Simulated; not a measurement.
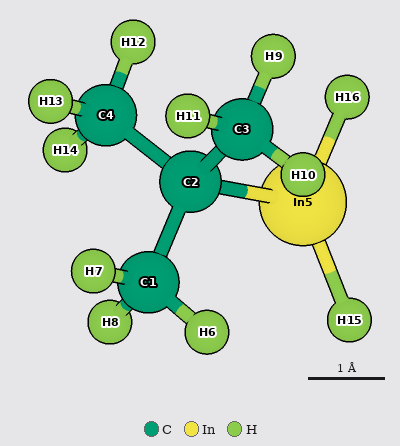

The structure as given in the input (ball-and-stick view, seen at a tilt; atoms are numbered from 1 in the order of the input). Sticks mark near contacts. Bond lengths as drawn: C–C 1.52 Å, C–H 1.09 to 1.10 Å, C–In 2.19 Å and H–In 1.73 to 1.74 Å.

**C4H11In: molecular dynamics (part 1 of 2)**

- system: C4H11In, SMILES C[C](C)(C)[InH2]
- method: RKS revPBE-d3bj/def2-SVP

The geometry comes from this level: PBE0-D4/def2-TZVP. Figures and captions count atoms from 1; the log counts them from 0 in places.

The input
```yaml
crystal:
  periodic: [false, false, false]
  atoms:
    - {symbol: C, position_ang: [0.145945, 0.911005, -1.259997]}
    - {symbol: C, position_ang: [0.029713, -0.011586, -0.055830]}
    - {symbol: C, position_ang: [1.379503, -0.114269, 0.645626]}
    - {symbol: C, position_ang: [-0.412094, -1.398226, -0.505233]}
    - {symbol: In, position_ang: [-1.417172, 0.771574, 1.396058]}
    - {symbol: H, position_ang: [0.466033, 1.918427, -0.979655]}
    - {symbol: H, position_ang: [0.888560, 0.517848, -1.970489]}
    - {symbol: H, position_ang: [-0.799728, 1.005645, -1.801554]}
    - {symbol: H, position_ang: [1.345852, -0.774835, 1.517462]}
    - {symbol: H, position_ang: [1.755218, 0.860221, 0.974224]}
    - {symbol: H, position_ang: [2.131743, -0.528504, -0.042795]}
    - {symbol: H, position_ang: [-0.507948, -2.094073, 0.333242]}
    - {symbol: H, position_ang: [0.327821, -1.824662, -1.199388]}
    - {symbol: H, position_ang: [-1.369636, -1.378828, -1.035250]}
    - {symbol: H, position_ang: [-2.064897, 2.374383, 1.257242]}
    - {symbol: H, position_ang: [-1.898921, -0.234120, 2.726327]}
basis:
  gaussian: {orbitals: def2-SVP}
hamiltonian: {xc: {name: revPBE}, dispersion: d3bj}
md: {timestep: 0.5 fs, n_steps: 50, ensemble: nvt_langevin, temperature: 700, initial_velocities: maxwell_boltzmann, friction: 0.01, seed: 147}
```

Launch command:
```bash
dft run in.yaml --threads 4 --pin off --events-out ev --progress --plain --max-ram 11315MiB
```

What the program printed
```
Functional definition: revPBE
  name "revPBE"
  cite "Zhang & Yang, Phys. Rev. Lett. 80, 890 (1998) doi:10.1103/PhysRevLett.80.890"
  cite "Perdew, Burke & Ernzerhof, Phys. Rev. Lett. 77, 3865 (1996) doi:10.1103/PhysRevLett.77.3865"
  parameter kappa = 1.245
  parameter beta = 0.06672455060314922
  exchange = pbe_x(kappa = kappa, mu = beta*pi^2/3)
  correlation = pbe_c(beta = beta)
1586 factors; their error is unknown
mean field evaluation 1: about -9481.1180 eV, gradient 7.7e1 eV
mean field evaluation 2: about -9386.6584 eV, gradient 1.7e2 eV
mean field evaluation 4: about -9496.8245 eV, gradient 1.2e1 eV
mean field evaluation 8: about -9497.1707 eV, gradient 3.4e-1 eV
mean field evaluation 16: about -9497.1164 eV, gradient 6.6e-4 eV
mean field -9497.11644355 eV, -349.0125919238 hartree, gradient 4.7e-5 eV, S^2 0.000000; 0 other end points of the search recorded, 0 dependent functions left out
the calculation of the forces begins
reference -9497.11650474 eV, -349.0125941724 hartree; 28, 28 occupied and 109, 109 virtual orbitals, 1586 factors
md step     0: t =     0.00 fs  T =   656.3 K  F+E_penalty+E_count = -9498.02780587 eV  E_kin = 1.357230 eV  (29 SCF iters)
these checks for a lower state are left out or cut short: starts, cluster_reference, orbital_swaps, neighbouring_geometries, increment
1586 factors; their error is unknown
mean field -9497.07368278 eV, -349.0110204944 hartree, gradient 1.7e-5 eV, S^2 0.000000; 0 other end points of the search recorded, 0 dependent functions left out
the calculation of the forces begins
reference -9497.07374416 eV, -349.0110227500 hartree; 28, 28 occupied and 109, 109 virtual orbitals, 1586 factors
md step     1: t =     0.50 fs  T =   633.9 K  F+E_penalty+E_count = -9497.98550187 eV  E_kin = 1.310996 eV  (30 SCF iters, 3 dispersion substeps)
[... from here on the SCF iterations and repeated set-up lines of each step are left out, up to the last step ...]
md step     2: t =     1.00 fs  T =   569.5 K  F+E_penalty+E_count = -9497.89499327 eV  E_kin = 1.177761 eV  (30 SCF iters, 3 dispersion substeps)
md step     3: t =     1.50 fs  T =   530.5 K  F+E_penalty+E_count = -9497.78036016 eV  E_kin = 1.097089 eV  (30 SCF iters, 3 dispersion substeps)
md step     4: t =     2.00 fs  T =   486.4 K  F+E_penalty+E_count = -9497.66841666 eV  E_kin = 1.005914 eV  (30 SCF iters, 3 dispersion substeps)
md step     5: t =     2.50 fs  T =   462.3 K  F+E_penalty+E_count = -9497.57754629 eV  E_kin = 0.956056 eV  (30 SCF iters, 3 dispersion substeps)
md step     6: t =     3.00 fs  T =   451.5 K  F+E_penalty+E_count = -9497.51580133 eV  E_kin = 0.933754 eV  (30 SCF iters, 3 dispersion substeps)
md step     7: t =     3.50 fs  T =   447.9 K  F+E_penalty+E_count = -9497.48312474 eV  E_kin = 0.926331 eV  (30 SCF iters, 3 dispersion substeps)
md step     8: t =     4.00 fs  T =   454.4 K  F+E_penalty+E_count = -9497.45847481 eV  E_kin = 0.939805 eV  (30 SCF iters, 3 dispersion substeps)
md step     9: t =     4.50 fs  T =   418.3 K  F+E_penalty+E_count = -9497.42810463 eV  E_kin = 0.865031 eV  (30 SCF iters, 3 dispersion substeps)
md step    10: t =     5.00 fs  T =   401.4 K  F+E_penalty+E_count = -9497.39688114 eV  E_kin = 0.830229 eV  (30 SCF iters, 3 dispersion substeps)
md step    11: t =     5.50 fs  T =   371.7 K  F+E_penalty+E_count = -9497.36605233 eV  E_kin = 0.768742 eV  (30 SCF iters, 3 dispersion substeps)
md step    12: t =     6.00 fs  T =   336.9 K  F+E_penalty+E_count = -9497.34289953 eV  E_kin = 0.696860 eV  (30 SCF iters, 3 dispersion substeps)
md step    13: t =     6.50 fs  T =   333.2 K  F+E_penalty+E_count = -9497.33499794 eV  E_kin = 0.689164 eV  (30 SCF iters, 3 dispersion substeps)
md step    14: t =     7.00 fs  T =   336.8 K  F+E_penalty+E_count = -9497.34004806 eV  E_kin = 0.696496 eV  (30 SCF iters, 3 dispersion substeps)
md step    15: t =     7.50 fs  T =   353.3 K  F+E_penalty+E_count = -9497.36503236 eV  E_kin = 0.730777 eV  (30 SCF iters, 3 dispersion substeps)
md step    16: t =     8.00 fs  T =   391.5 K  F+E_penalty+E_count = -9497.40981879 eV  E_kin = 0.809592 eV  (30 SCF iters, 3 dispersion substeps)
md step    17: t =     8.50 fs  T =   407.0 K  F+E_penalty+E_count = -9497.46329824 eV  E_kin = 0.841800 eV  (30 SCF iters, 3 dispersion substeps)
md step    18: t =     9.00 fs  T =   466.8 K  F+E_penalty+E_count = -9497.52186444 eV  E_kin = 0.965481 eV  (30 SCF iters, 3 dispersion substeps)
md step    19: t =     9.50 fs  T =   502.3 K  F+E_penalty+E_count = -9497.57484549 eV  E_kin = 1.038801 eV  (31 SCF iters, 3 dispersion substeps)
md step    20: t =    10.00 fs  T =   544.5 K  F+E_penalty+E_count = -9497.61107433 eV  E_kin = 1.126048 eV  (31 SCF iters, 3 dispersion substeps)
md step    21: t =    10.50 fs  T =   554.7 K  F+E_penalty+E_count = -9497.62182923 eV  E_kin = 1.147137 eV  (31 SCF iters, 3 dispersion substeps)
md step    22: t =    11.00 fs  T =   545.9 K  F+E_penalty+E_count = -9497.60263293 eV  E_kin = 1.128935 eV  (31 SCF iters, 3 dispersion substeps)
md step    23: t =    11.50 fs  T =   529.1 K  F+E_penalty+E_count = -9497.55316393 eV  E_kin = 1.094329 eV  (31 SCF iters, 3 dispersion substeps)
md step    24: t =    12.00 fs  T =   507.6 K  F+E_penalty+E_count = -9497.48485299 eV  E_kin = 1.049749 eV  (31 SCF iters, 3 dispersion substeps)
md step    25: t =    12.50 fs  T =   479.7 K  F+E_penalty+E_count = -9497.41727703 eV  E_kin = 0.992142 eV  (31 SCF iters, 3 dispersion substeps)
md step    26: t =    13.00 fs  T =   454.4 K  F+E_penalty+E_count = -9497.36598986 eV  E_kin = 0.939792 eV  (31 SCF iters, 3 dispersion substeps)
md step    27: t =    13.50 fs  T =   435.4 K  F+E_penalty+E_count = -9497.33848090 eV  E_kin = 0.900435 eV  (31 SCF iters, 3 dispersion substeps)
md step    28: t =    14.00 fs  T =   459.0 K  F+E_penalty+E_count = -9497.32951262 eV  E_kin = 0.949211 eV  (32 SCF iters, 3 dispersion substeps)
md step    29: t =    14.50 fs  T =   461.2 K  F+E_penalty+E_count = -9497.31364411 eV  E_kin = 0.953934 eV  (32 SCF iters, 3 dispersion substeps)
md step    30: t =    15.00 fs  T =   413.9 K  F+E_penalty+E_count = -9497.27635834 eV  E_kin = 0.856031 eV  (32 SCF iters, 3 dispersion substeps)
md step    31: t =    15.50 fs  T =   394.2 K  F+E_penalty+E_count = -9497.22577428 eV  E_kin = 0.815218 eV  (32 SCF iters, 3 dispersion substeps)
md step    32: t =    16.00 fs  T =   344.5 K  F+E_penalty+E_count = -9497.16642407 eV  E_kin = 0.712483 eV  (32 SCF iters, 3 dispersion substeps)
md step    33: t =    16.50 fs  T =   335.5 K  F+E_penalty+E_count = -9497.10668100 eV  E_kin = 0.693934 eV  (32 SCF iters, 3 dispersion substeps)
md step    34: t =    17.00 fs  T =   308.8 K  F+E_penalty+E_count = -9497.05917926 eV  E_kin = 0.638741 eV  (30 SCF iters, 3 dispersion substeps)
md step    35: t =    17.50 fs  T =   308.2 K  F+E_penalty+E_count = -9497.03942797 eV  E_kin = 0.637337 eV  (31 SCF iters, 3 dispersion substeps)
md step    36: t =    18.00 fs  T =   329.3 K  F+E_penalty+E_count = -9497.05464764 eV  E_kin = 0.681022 eV  (31 SCF iters, 3 dispersion substeps)
md step    37: t =    18.50 fs  T =   366.1 K  F+E_penalty+E_count = -9497.09743947 eV  E_kin = 0.757250 eV  (31 SCF iters, 3 dispersion substeps)
md step    38: t =    19.00 fs  T =   391.0 K  F+E_penalty+E_count = -9497.15540029 eV  E_kin = 0.808589 eV  (31 SCF iters, 3 dispersion substeps)
md step    39: t =    19.50 fs  T =   432.7 K  F+E_penalty+E_count = -9497.21615861 eV  E_kin = 0.894989 eV  (31 SCF iters, 3 dispersion substeps)
md step    40: t =    20.00 fs  T =   461.2 K  F+E_penalty+E_count = -9497.27188121 eV  E_kin = 0.953873 eV  (31 SCF iters, 3 dispersion substeps)
md step    41: t =    20.50 fs  T =   511.9 K  F+E_penalty+E_count = -9497.31904777 eV  E_kin = 1.058752 eV  (30 SCF iters, 3 dispersion substeps)
md step    42: t =    21.00 fs  T =   552.1 K  F+E_penalty+E_count = -9497.34250507 eV  E_kin = 1.141755 eV  (30 SCF iters, 3 dispersion substeps)
md step    43: t =    21.50 fs  T =   546.3 K  F+E_penalty+E_count = -9497.34188351 eV  E_kin = 1.129893 eV  (30 SCF iters, 3 dispersion substeps)
md step    44: t =    22.00 fs  T =   545.3 K  F+E_penalty+E_count = -9497.31752928 eV  E_kin = 1.127867 eV  (30 SCF iters, 3 dispersion substeps)
md step    45: t =    22.50 fs  T =   512.4 K  F+E_penalty+E_count = -9497.26164321 eV  E_kin = 1.059776 eV  (30 SCF iters, 3 dispersion substeps)
md step    46: t =    23.00 fs  T =   468.3 K  F+E_penalty+E_count = -9497.18462038 eV  E_kin = 0.968426 eV  (30 SCF iters, 3 dispersion substeps)
md step    47: t =    23.50 fs  T =   432.1 K  F+E_penalty+E_count = -9497.10941327 eV  E_kin = 0.893613 eV  (30 SCF iters, 3 dispersion substeps)
md step    48: t =    24.00 fs  T =   413.1 K  F+E_penalty+E_count = -9497.06189501 eV  E_kin = 0.854458 eV  (30 SCF iters, 3 dispersion substeps)
md step    49: t =    24.50 fs  T =   370.7 K  F+E_penalty+E_count = -9497.04855352 eV  E_kin = 0.766715 eV  (30 SCF iters, 3 dispersion substeps)
these checks for a lower state are left out or cut short: starts, cluster_reference, orbital_swaps, neighbouring_geometries, increment
1586 factors; their error is unknown
mean field -9496.18441037 eV, -348.9783403361 hartree, gradient 2.7e-5 eV, S^2 0.000000; 0 other end points of the search recorded, 0 dependent functions left out
the calculation of the forces begins
reference -9496.18447380 eV, -348.9783426670 hartree; 28, 28 occupied and 109, 109 virtual orbitals, 1586 factors
1586 factors; their error is unknown
mean field evaluation 416: about -9490.0375 eV, gradient 4.5e1 eV
mean field -9496.18441037 eV, -348.9783403361 hartree, gradient 3.2e-5 eV, S^2 0.000000; 1 other end points of the search recorded, 0 dependent functions left out
the calculation of the forces begins
reference -9496.18447380 eV, -348.9783426670 hartree; 28, 28 occupied and 109, 109 virtual orbitals, 1586 factors
md step    50: t =    25.00 fs  T =   366.6 K  F+E_penalty+E_count = -9497.05821982 eV  E_kin = 0.758226 eV  (31 SCF iters, 3 dispersion substeps)
```

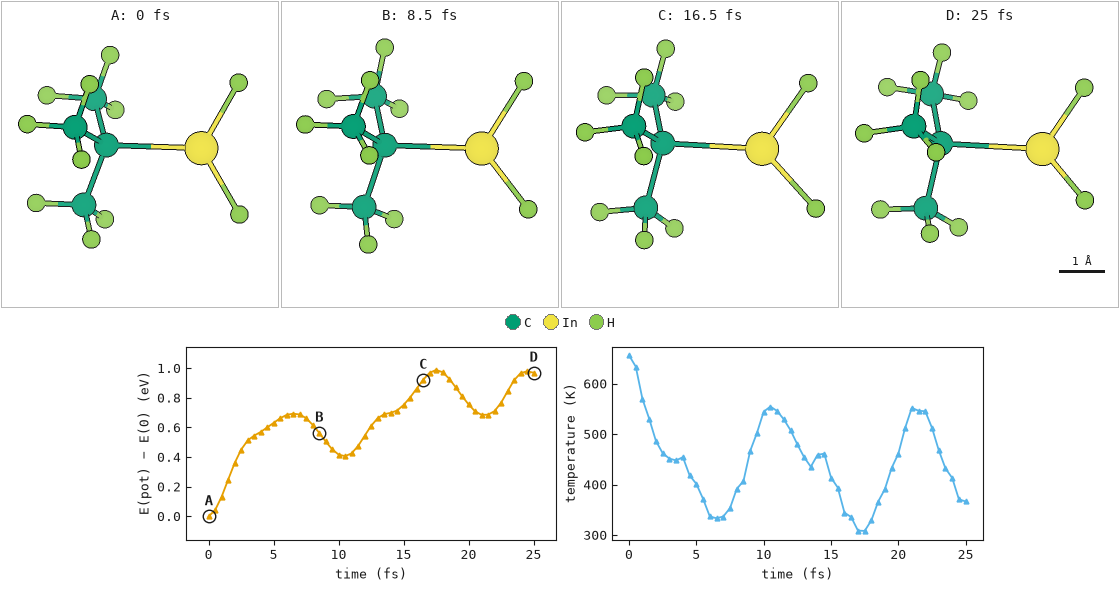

Frames of the molecular dynamics (ball-and-stick, seen at a tilt) above the curves, on which the letters mark them. The trajectory kept here has 51 frames over 25 fs. The temperature starts at 656 K, ranges from 308 to 656 K and averages 427 K over the second half. The potential energy ends 0.970 eV above its first value. After an unweighted best fit of the last frame on the first, the root-mean-square displacement is 0.31 Å, and H16 has moved furthest (0.64 Å).

```
Total energy: -9497.05828324 eV, -349.0104545719 hartree
Atom 0 at     0.186456     0.965176    -1.262342 Å, force     1.537153    -1.201930     1.970671 eV/Å
Atom 1 at     0.171547    -0.081691    -0.072945 Å, force    -1.870795    -0.397127    -0.127312 eV/Å
Atom 2 at     1.448372    -0.112040     0.798601 Å, force     0.104287     1.482316    -1.656457 eV/Å
Atom 3 at    -0.333178    -1.546097    -0.519220 Å, force    -0.124280     2.540538    -0.226519 eV/Å
Atom 4 at    -1.468636     0.797109     1.356649 Å, force     0.999175    -1.135783    -0.715691 eV/Å
Atom 5 at     0.652860     1.836407    -0.785471 Å, force     0.546558     0.530516    -0.376166 eV/Å
Atom 6 at     0.791081     0.568543    -2.105603 Å, force    -0.059627     0.283057    -0.179450 eV/Å
Atom 7 at    -0.781188     1.327986    -1.541124 Å, force    -1.232148    -0.062831    -0.745879 eV/Å
Atom 8 at     1.430171    -0.931925     1.493126 Å, force    -0.052410    -0.928143     0.727013 eV/Å
Atom 9 at     1.550748     0.864846     1.436737 Å, force     0.469251    -1.239438    -1.265812 eV/Å
Atom 10 at     2.259962    -0.337460     0.007979 Å, force    -0.040329     0.631599     1.305877 eV/Å
Atom 11 at    -0.311352    -2.184159     0.310440 Å, force     0.202278    -1.352839     2.124182 eV/Å
Atom 12 at     0.232690    -2.113180    -1.287821 Å, force    -0.024598     0.547916    -0.493758 eV/Å
Atom 13 at    -1.424018    -1.445635    -0.693959 Å, force     0.135054    -0.274666    -0.831201 eV/Å
Atom 14 at    -1.836468     2.343423     1.847040 Å, force    -0.078913     1.345608     0.088932 eV/Å
Atom 15 at    -2.399092    -0.277077     2.287891 Å, force    -0.510655    -0.768795     0.401570 eV/Å
Dipole moment:     0.150749    -0.021046    -0.162153 e Å
```

Trajectory as extended XYZ (Å, eV, eV/Å), 13 of the 51 frames kept, from step=0 to step=50
```
16
Properties=species:S:1:pos:R:3:forces:R:3 step=0 time_fs=0.0 energy=-9498.02781 temperature=656.2
C     0.1459    0.9110   -1.2600   -0.0451  -0.0033   0.0742
C     0.0297   -0.0116   -0.0558    0.0929  -0.0484  -0.1055
C     1.3795   -0.1143    0.6456   -0.0981   0.0367   0.0353
C    -0.4121   -1.3982   -0.5052   -0.0400   0.0674   0.0605
In   -1.4172    0.7716    1.3961   -0.1301   0.0706   0.1142
H     0.4660    1.9184   -0.9797    0.1623   0.5056   0.1228
H     0.8886    0.5178   -1.9705    0.3432  -0.1680  -0.3436
H    -0.7997    1.0056   -1.8016   -0.4640   0.0557  -0.2813
H     1.3459   -0.7748    1.5175    0.0059  -0.3300   0.4337
H     1.7552    0.8602    0.9742    0.2030   0.4764   0.1668
H     2.1317   -0.5285   -0.0428    0.3664  -0.1925  -0.3097
H    -0.5079   -2.0941    0.3332   -0.0477  -0.3634   0.4031
H     0.3278   -1.8247   -1.1994    0.3355  -0.2152  -0.3270
H    -1.3696   -1.3788   -1.0353   -0.4743  -0.0066  -0.2660
H    -2.0649    2.3744    1.2572   -0.1203   0.2941  -0.0210
H    -1.8989   -0.2341    2.7263   -0.0895  -0.1792   0.2435
16
Properties=species:S:1:pos:R:3:forces:R:3 step=4 time_fs=2.0 energy=-9497.66842 temperature=486.4
C     0.1535    0.9262   -1.2595    1.7909  -1.1820   0.0540
C     0.0336   -0.0083   -0.0672    0.5825  -0.4907   0.7459
C     1.3985   -0.1203    0.6655   -0.0523   1.2521  -1.3315
C    -0.4161   -1.4186   -0.4986    0.9050   1.7982  -2.1117
In   -1.4208    0.7725    1.3931    0.3314  -0.9273   0.1380
H     0.4738    1.9312   -0.9984    0.3906   0.6075   0.1937
H     0.8608    0.4796   -2.0358   -0.3065   0.4239   0.4862
H    -0.7840    1.0043   -1.7156   -2.1342   0.3087  -1.2993
H     1.3512   -0.7540    1.5181   -0.1191  -1.1171   1.3079
H     1.6781    0.9018    1.0542    0.4125  -0.5374  -0.4408
H     2.1709   -0.5731   -0.0425   -0.2941   0.6214   0.4999
H    -0.4656   -2.1039    0.2918   -0.2491  -1.4034   1.8325
H     0.4191   -1.7829   -1.1827   -0.8644  -0.0763   0.0239
H    -1.4002   -1.3473   -1.0101    0.1912  -0.3859  -0.2407
H    -2.0287    2.3063    1.3443   -0.5144   1.3673  -0.0944
H    -1.9540   -0.2450    2.6934   -0.0700  -0.2590   0.2363
```

The run behind this (16 atoms in its input) needed 1.7 min on 4 threads of Arm Neoverse V1. The host was shared, so the time is rough. The program was a development build.
